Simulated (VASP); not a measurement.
**Single-point calculation at one volume of an equation of state, with input and output: Ti₂O**

Ti₂O (P-3m1, 3 atoms in the cell), computed with Kohn-Sham DFT of a periodic cell, PBEsol, VASP PAW PBE potentials, recommended, no spin polarisation (VASP 6.6.1).

The structure derives from an entry of the Crystallography Open Database. Its volume is 1.04 times that of the source entry. It belongs to a series of runs on one base structure; here: volume scaled by 1.04.

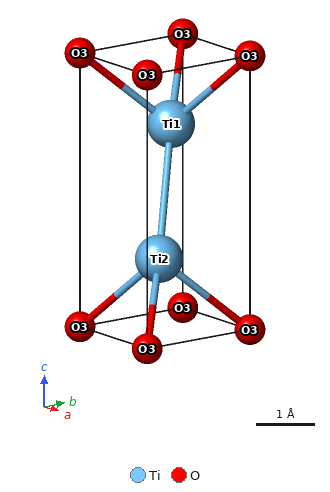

Figure 1. The structure as given in the input (ball-and-stick view of the cell of the calculation, seen slightly off an axis; atoms are numbered from 1 in the order of the input). An atom can appear more than once, as a periodic image.

INCAR:
```
SYSTEM = Ti2O
ALGO = Normal
EDIFF = 1E-7
ENCUT = 520
GGA = PS
ISIF = 2
ISMEAR = -1
LASPH = .TRUE.
LCHARG = .FALSE.
LREAL = .FALSE.
LWAVE = .FALSE.
NBANDS = 22
NELM = 80
PREC = Accurate
SIGMA = 0.05
```

KPOINTS:
```
k-points
0
G
  10 10 6
  0 0 0
```

POSCAR:
```
Ti2O
1.0
    2.9578175635      0.0000000000      0.0000000000
   -1.4789087818      2.5615451498      0.0000000000
    0.0000000000      0.0000000000      4.7750202702
Ti O
2 1
Direct
    0.3333333333      0.6666666667      0.7212600000
    0.6666666667      0.3333333333      0.2787400000
    0.0000000000      0.0000000000      0.0000000000
```

Hardware: 1 thread of Intel Xeon (Granite Rapids), 192 GiB of memory available, shared host.

Command:
```bash
cat potpaw_PBE.64/Ti_sv/POTCAR potpaw_PBE.64/O/POTCAR > POTCAR
mpirun -np 1 vasp_std > vasp.out
```

OSZICAR:
```
N       E                     dE             d eps       ncg     rms          rms(c)
DAV:   1     0.342168851122E+03    0.34217E+03   -0.15296E+04  3168   0.171E+03
DAV:   2     0.101143707515E+02   -0.33205E+03   -0.31725E+03  3354   0.482E+02
DAV:   3    -0.288539139757E+02   -0.38968E+02   -0.37990E+02  4978   0.144E+02
DAV:   4    -0.317149929953E+02   -0.28611E+01   -0.28431E+01  4232   0.351E+01
DAV:   5    -0.318184523860E+02   -0.10346E+00   -0.10344E+00  4170   0.590E+00    0.172E+01
DAV:   6    -0.277511061262E+02    0.40673E+01   -0.20567E+01  4194   0.443E+01    0.539E+00
DAV:   7    -0.275390144474E+02    0.21209E+00   -0.19432E+00  4456   0.105E+01    0.309E+00
DAV:   8    -0.275226862250E+02    0.16328E-01   -0.23137E-01  4076   0.410E+00    0.105E+00
DAV:   9    -0.275249886706E+02   -0.23024E-02   -0.44035E-02  4782   0.201E+00    0.482E-01
DAV:  10    -0.275259994450E+02   -0.10108E-02   -0.83079E-03  4000   0.755E-01    0.839E-02
DAV:  11    -0.275260470107E+02   -0.47566E-04   -0.68369E-04  4830   0.330E-01    0.414E-02
DAV:  12    -0.275260397198E+02    0.72909E-05   -0.15446E-04  3966   0.125E-01    0.955E-03
DAV:  13    -0.275260358940E+02    0.38258E-05   -0.20494E-05  3776   0.530E-02    0.588E-03
DAV:  14    -0.275260354101E+02    0.48397E-06   -0.22704E-06  4706   0.143E-02    0.127E-03
DAV:  15    -0.275260353993E+02    0.10783E-07   -0.15333E-07  2540   0.334E-03
   1 F= -.27526035E+02 E0= -.27522348E+02  d E =-.737546E-02
```

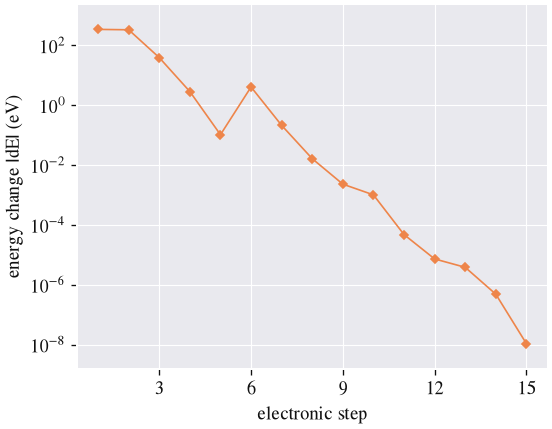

Figure 2. Convergence of the self-consistent field: energy change |dE| against the electronic step. It takes 15 electronic steps. The density is held fixed in the first few steps, and dE rises again when its update begins.

Parts of OUTCAR:
```
SYSTEM = Ti2O
   EDIFF = 1E-7
   ENCUT = 520
   GGA = PS
   ISIF = 2
   ISMEAR = -1
   LASPH = .TRUE.
   LREAL = .FALSE.
   NELM = 80
   PREC = Accurate

 Found     72 irreducible k-points:

 Following reciprocal coordinates:
            Coordinates               Weight
  0.000000  0.000000  0.000000      1.000000
  0.100000  0.000000  0.000000      6.000000
  0.200000  0.000000  0.000000      6.000000
  0.300000  0.000000  0.000000      6.000000
  0.400000  0.000000  0.000000      6.000000
  0.500000  0.000000  0.000000      3.000000
   k-points           NKPTS =     72   k-points in BZ     NKDIM =     72   number of bands    NBANDS=     22
   number of dos      NEDOS =    301   number of ions     NIONS =      3
   total plane-waves  NPLWV =  20736
   dimension x,y,z NGX =    24 NGY =   24 NGZ =   36
   dimension x,y,z NGXF=    48 NGYF=   48 NGZF=   72
   ions per type =               2   1
   NGX,Y,Z   is equivalent  to a cutoff of  13.49, 13.49, 12.53 a.u.
   NGXF,Y,Z  is equivalent  to a cutoff of  26.98, 26.98, 25.07 a.u.
 SYSTEM =  Ti2O
   PREC   = accura    normal or accurate (medium, high low for compatibility)
   ISTART =      0    job   : 0-new  1-cont  2-samecut
   ICHARG =      2    charge: 1-file 2-atom 10-const
   ISPIN  =      1    spin polarized calculation?
   LNONCOLLINEAR =      F non collinear calculations
   LSORBIT =      F    spin-orbit coupling
   LASPH  =      T    aspherical Exc in radial PAW
   ENCUT  =  520.0 eV  38.22 Ry    6.18 a.u.   5.50  5.50  8.88*2*pi/ulx,y,z
   NELM   =     80;   NELMIN=  2; NELMDL= -5     # of ELM steps
   EDIFF  = 0.1E-06   stopping-criterion for ELM
   LREAL  =      F    real-space projection
   EDIFFG = 0.1E-05   stopping-criterion for IOM
   NSW    =      0    number of steps for IOM
   IBRION =     -1    ionic relax: 0-MD 1-quasi-New 2-CG
   NFREE  =      0    steps in history (QN), initial steepest desc. (CG)
   ISIF   =      2    stress and relaxation
   ISYM   =      2    0-nonsym 1-usesym 2-fastsym
   POTIM  = 0.5000    time-step for ionic-motion
   TEBEG  =    0.0;   TEEND  =   0.0 temperature during run
   PSTRESS=    0.0 pullay stress
   NELECT =      30.0000    total number of electrons
   NUPDOWN=      -1.0000    fix difference up-down
   EMIN   =  10.00;   EMAX   =-10.00  energy-range for DOS
   EFERMI =   0.00;   METHOD = LEGACY
   ISMEAR =    -1;   SIGMA  =   0.05  broadening in eV -4-tet -1-fermi 0-gaus
   EFERMI_NEDOS =   21; number of points for ismear=-14 and -15
   IALGO  =     38    algorithm
   IMIX   =      4    mixing-type and parameters
     AMIX     =   0.40;   BMIX     =  1.00
     AMIX_MAG =   1.60;   BMIX_MAG =  1.00
  volume/ion in A,a.u.               =      12.06        81.38
  Fermi-wavevector in a.u.,A,eV,Ry     =   1.538033  2.906461 32.185209  2.365546
  Thomas-Fermi vector in A             =   2.644458
   LORBIT       =      0    0 simple, 1 ext, 2 COOP (PROOUT), +10 PAW based schemes
   GGA     = PS    functional components
   LHFCALC =     F    Hartree Fock is set to
   AEXX    =    0.0000 exact exchange contribution
   IVDW    =     0    specifies the selected vdW correction
   LEPSILON=     F    determine dielectric tensor
   LRPA    =     F    only Hartree local field effects (RPA)
 non-spin polarized calculation
  energy-cutoff  :      520.00
  volume of cell :       36.18
 maximum number of plane-waves:      1002
 NGX is ok and might be reduce to    24
   NGX = 11   NGY = 11   NGZ = 17

 number of electron      29.9999994 magnetization

 Free energy of the ion-electron system (eV)
  ---------------------------------------------------
  ext. energy  EPLUGINS =         0.00000000
  ---------------------------------------------------
  free energy    TOTEN  =       -27.52603540 eV

  energy without entropy =      -27.51865994  energy(sigma->0) =      -27.52234767

 E-fermi :   9.8064     XC(G=0): -12.5041     alpha+bet :-17.5992

 val. band max:        9.7736576347   @ k =   0.2000   0.0000   0.1667
 cond. band min:       9.8377411811   @ k =   0.3000   0.1000   0.3333
 fundamental gap:      0.0640835463
 Fermi energy:         9.8064353994

 k-point     1 :       0.0000    0.0000    0.0000
  band No.  band energies     occupation
      1     -47.1637      2.00000
      2     -47.0056      2.00000
      3     -23.9342      2.00000
      4     -23.2467      2.00000
      5     -23.2467      2.00000
      6     -23.1442      2.00000
      7     -23.1328      2.00000
      8     -23.1328      2.00000
      9     -10.9562      2.00000
     10       2.3970      2.00000
     11       4.2402      2.00000
     12       4.2402      2.00000
     13       6.0520      2.00000
     14       9.4089      1.99930
     15      10.1654      0.00152
     16      10.2450      0.00031
     17      10.2450      0.00031
     18      10.7136      0.00000
     19      10.7136      0.00000
     20      11.1144      0.00000
     21      11.1144      0.00000
     22      13.7754      0.00000

 k-point     2 :       0.1000    0.0000    0.0000
  band No.  band energies     occupation
      1     -47.1534      2.00000
      2     -47.0022      2.00000
      3     -23.9071      2.00000
      4     -23.3071      2.00000
      5     -23.2632      2.00000
      6     -23.1845      2.00000
      7     -23.1378      2.00000
      8     -23.1371      2.00000
      9     -10.9042      2.00000
     10       2.4983      2.00000
     11       3.8187      2.00000
     12       4.1956      2.00000
     13       6.4108      2.00000
     14       8.9444      2.00000
     15      10.1043      0.00516
     16      10.3012      0.00010
     17      10.5282      0.00000
     18      10.7258      0.00000
     19      10.8764      0.00000
     20      11.2854      0.00000
     21      11.4300      0.00000
     22      13.2668      0.00000

 k-point     3 :       0.2000    0.0000    0.0000
  band No.  band energies     occupation
      1     -47.1258      2.00000
      2     -46.9943      2.00000
      3     -23.8333      2.00000
      4     -23.4449      2.00000
      5     -23.3104      2.00000
      6     -23.3041      2.00000
      7     -23.1507      2.00000
      8     -23.1501      2.00000
      9     -10.7732      2.00000
     10       2.7295      2.00000
     11       3.0581      2.00000
     12       4.0714      2.00000
     13       7.0216      2.00000
     14       8.4533      2.00000
     15       9.5651      1.98409
     16      10.4455      0.00001
     17      10.8457      0.00000
     18      11.1192      0.00000
     19      11.3282      0.00000
     20      11.9238      0.00000
     21      11.9519      0.00000
     22      12.7764      0.00000

 k-point     4 :       0.3000    0.0000    0.0000
  band No.  band energies     occupation
      1     -47.0889      2.00000
      2     -46.9871      2.00000
      3     -23.7391      2.00000
      4     -23.6095      2.00000
      5     -23.4413      2.00000
      6     -23.3514      2.00000
      7     -23.1916      2.00000
      8     -23.1701      2.00000
      9     -10.6199      2.00000
     10       2.3681      2.00000
     11       2.9488      2.00000
     12       3.9079      2.00000
     13       7.3386      2.00000
     14       8.3136      2.00000
     15       9.2247      1.99998
     16      10.7807      0.00000
     17      10.9982      0.00000
     18      11.7429      0.00000
     19      11.7627      0.00000
     20      12.3625      0.00000
     21      12.4196      0.00000
     22      13.1932      0.00000

 k-point     5 :       0.4000    0.0000    0.0000
  band No.  band energies     occupation
      1     -47.0546      2.00000
      2     -46.9856      2.00000
      3     -23.7439      2.00000
      4     -23.6884      2.00000
      5     -23.4844      2.00000
      6     -23.3881      2.00000
      7     -23.2555      2.00000
      8     -23.1872      2.00000
      9     -10.5031      2.00000
     10       1.9177      2.00000
     11       3.0552      2.00000
     12       3.7714      2.00000
     13       7.2136      2.00000
     14       8.4204      2.00000
     15       9.2424      1.99997
     16      11.0107      0.00000
     17      11.1982      0.00000
     18      12.3712      0.00000
     19      12.3855      0.00000
     20      12.6163      0.00000
     21      12.7264      0.00000
     22      13.0826      0.00000

 k-point     6 :       0.5000    0.0000    0.0000
  band No.  band energies     occupation
      1     -47.0387      2.00000
      2     -46.9876      2.00000
      3     -23.7945      2.00000
      4     -23.6951      2.00000
      5     -23.4525      2.00000
      6     -23.4018      2.00000
      7     -23.3018      2.00000
      8     -23.1939      2.00000
      9     -10.4600      2.00000
     10       1.7620      2.00000
     11       3.0808      2.00000
     12       3.7187      2.00000
     13       7.1150      2.00000
     14       8.4589      2.00000
     15       9.3124      1.99990
     16      11.0037      0.00000
     17      11.4085      0.00000
     18      12.6100      0.00000
     19      12.7298      0.00000
     20      12.7862      0.00000
     21      12.9116      0.00000
     22      12.9565      0.00000

 [... further k-points ...]

------------------------ aborting loop because EDIFF is reached ----------------------------------------

  FORCE on cell =-STRESS in cart. coord.  units (eV):
  Direction    XX          YY          ZZ          XY          YZ          ZX
  --------------------------------------------------------------------------------------
  -------------------------------------------------------------------------------------
  Total       -1.0402077     -1.0402077     -0.0924231      0.0000000      0.0000000      0.0000000
  in kB      -46.0661610    -46.0661610     -4.0930059      0.0000000      0.0000000      0.0000000
  external PRESSURE =     -32.0751093 kB  Pullay stress =       0.0000000 kB

 VOLUME and BASIS-vectors are now :
 -----------------------------------------------------------------------------
  energy-cutoff  :      520.00
  volume of cell :       36.18
      direct lattice vectors                 reciprocal lattice vectors
     2.957817563  0.000000000  0.000000000     0.338087113  0.195194686  0.000000000
    -1.478908782  2.561545150  0.000000000     0.000000000  0.390389371  0.000000000
     0.000000000  0.000000000  4.775020270     0.000000000  0.000000000  0.209423195

 POSITION                                       TOTAL-FORCE (eV/Angst)
 -----------------------------------------------------------------------------------
     -0.00000      1.70770      3.44403        -0.000000     -0.000000      1.248204
      1.47891      0.85385      1.33099         0.000000      0.000000     -1.248204
      0.00000      0.00000      0.00000         0.000000      0.000000      0.000000
 -----------------------------------------------------------------------------------
    total drift:                               -0.000000      0.000000      0.000000

  FREE ENERGIE OF THE ION-ELECTRON SYSTEM (eV)
  ---------------------------------------------------
  free  energy   TOTEN  =       -27.5260353993 eV

  energy  without entropy=      -27.5186599361  energy(sigma->0) =      -27.52234767
```

CONTCAR:
```
Ti2O
   1.00000000000000
     2.9578175634999999    0.0000000000000000    0.0000000000000000
    -1.4789087818000000    2.5615451498000001    0.0000000000000000
     0.0000000000000000    0.0000000000000000    4.7750202701999998
  Ti              O
     2     1
Direct
     0.3333333332999970    0.6666666667000030    0.7212600000000009
     0.6666666667000030    0.3333333332999970    0.2787399999999991
     0.0000000000000000    0.0000000000000000    0.0000000000000000

  0.00000000E+00  0.00000000E+00  0.00000000E+00
  0.00000000E+00  0.00000000E+00  0.00000000E+00
  0.00000000E+00  0.00000000E+00  0.00000000E+00
```

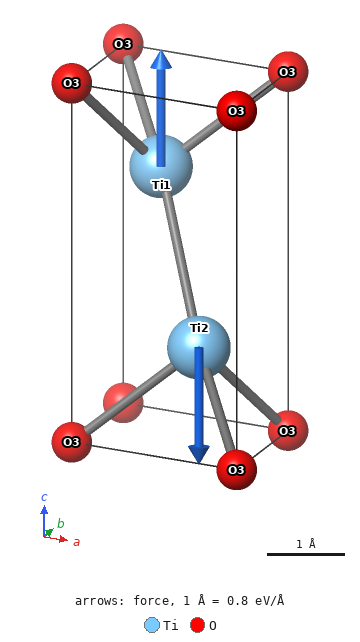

Figure 3. Forces on the atoms as blue arrows (ball-and-stick view of the cell of the calculation, seen slightly off an axis; atoms are numbered from 1 in the order of the input). The largest act on Ti1, Ti2 (1.25 eV/Å). The geometry is not a stationary point of this energy.

Summary:

- outcome: converged
- space group (tolerance 0.01 Å): P-3m1 (164)
- electrons treated: 30
- free energy: −27.5260 eV
- gap on the k-point mesh: none (metallic)
- pressure: −3.21 GPa
- largest force (length of the vector): 1.248 eV/Å
- wall time: 22 s
- peak memory: 0.18 GiB
